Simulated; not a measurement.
# GdMg₂: exchange against distance

GdMg₂ in the cubic space group Fd3̄m; a = 8.550 Å. The couplings belong to the ferromagnetic state, computed with PBEsol+U (a plane-wave cutoff of 420 eV and 8 × 8 × 8 k-points), with U = 6 eV on Gd f; the moments are 7.53 μB on Gd, counted near the atoms alone. They come from small turns of the moments, whose directions were held while everything else could respond. Energies follow E = −Σ J(ij) e(i)·e(j) over all i ≠ j (each pair enters twice) with unit vectors e; J > 0 favours parallel moments.

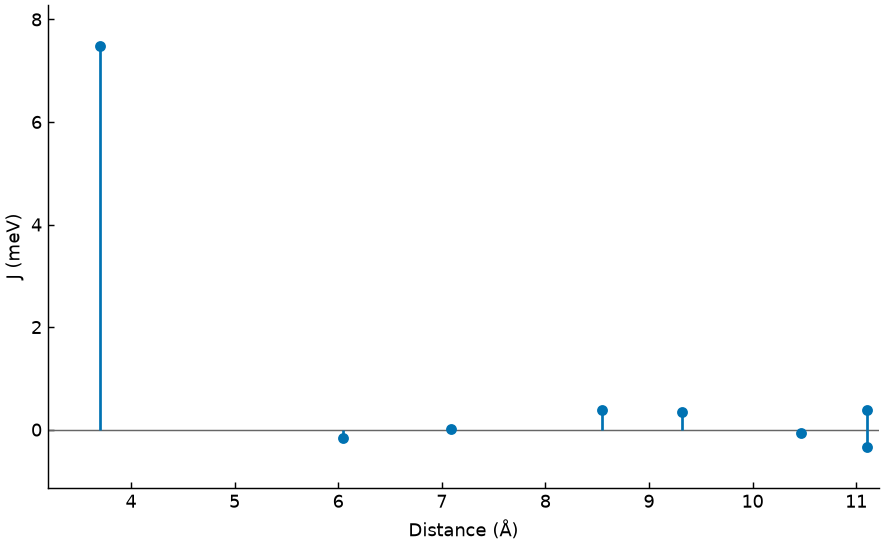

The strongest coupling, 7.49 meV, joins Gd–Gd pairs 3.70 Å apart (4 neighbours) and favours parallel moments. The next strongest, 0.39 meV at 8.55 Å, also favours parallel moments. No pair farther apart than 3.70 Å has more than a tenth of the largest coupling. Not all pairs are satisfied: 17 % of the summed |J| works against the order that the crystal takes in this run. As a check, the couplings were set against total energies of other collinear orders: the costliest of the three lies 64.1 meV a magnetic atom above this state in self-consistent runs, and 62.9 meV by the couplings. Whether the real crystal orders in this way isn't compared here.

What the underlying runs cost (PBEsol+U, spin-polarised, GdMg2, cutoff 420 eV), all on 4 threads of Arm Neoverse V1, shared host:

| run | atoms | k-mesh | wall time |
| --- | --- | --- | --- |
| SCF | 6 | 8×8×8 | 15 s |
| SCF | 12 | 8×8×4 | 53 s |
| SCF | 12 | 8×4×8 | 2.2 min |
| SCF, exchange couplings and bands, from a saved state | 6 | 8×8×8 | 11 min |

Each time is that of one step. Some steps read the files of earlier runs, which need not all be listed here.
